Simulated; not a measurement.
# Density of states of 1T-TaS₂ monolayer compressed by 2 %

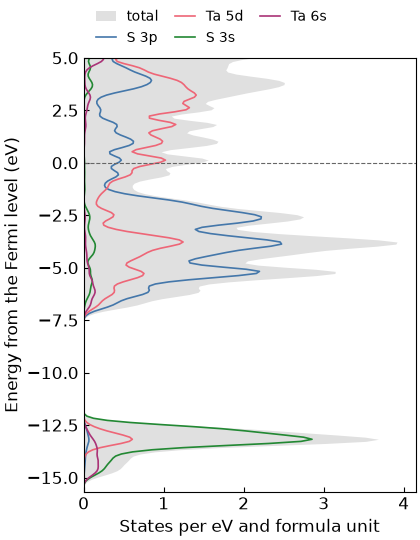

1T-TaS₂ monolayer compressed by 2 %, with a = 3.283 Å in the plane. Computed with PBEsol (a plane-wave cutoff of 420 eV and 12 × 12 × 1 k-points). The curves are smoothed (Gaussian, σ = 0.19 eV). Zero is the Fermi level.

At the Fermi level lie 1.6 states per eV and formula unit, mainly Ta 5d (66 %) with S 3p (30 %). From the Fermi level filled states run without a break down to −7.2 eV; the lowest 1 eV of this range is a mix of S 3p (55 %), Ta 5d (28 %) and Ta 6s (12 %). The highest peak of filled states in the plot, at about −3.8 eV, is mainly S 3p (63 %) with Ta 5d (32 %).

Spin–orbit coupling is left out; with Ta it would split and shift some states. The real material distorts into a charge-density wave below some temperature, which this small cell can't hold.

The run (SCF, states at listed k-points and DOS, PBEsol, spin-polarised, TaS2, 3 atoms, k-mesh 12×12×1, cutoff 420 eV) took 7 s on 4 threads of Arm Neoverse V2, shared host.
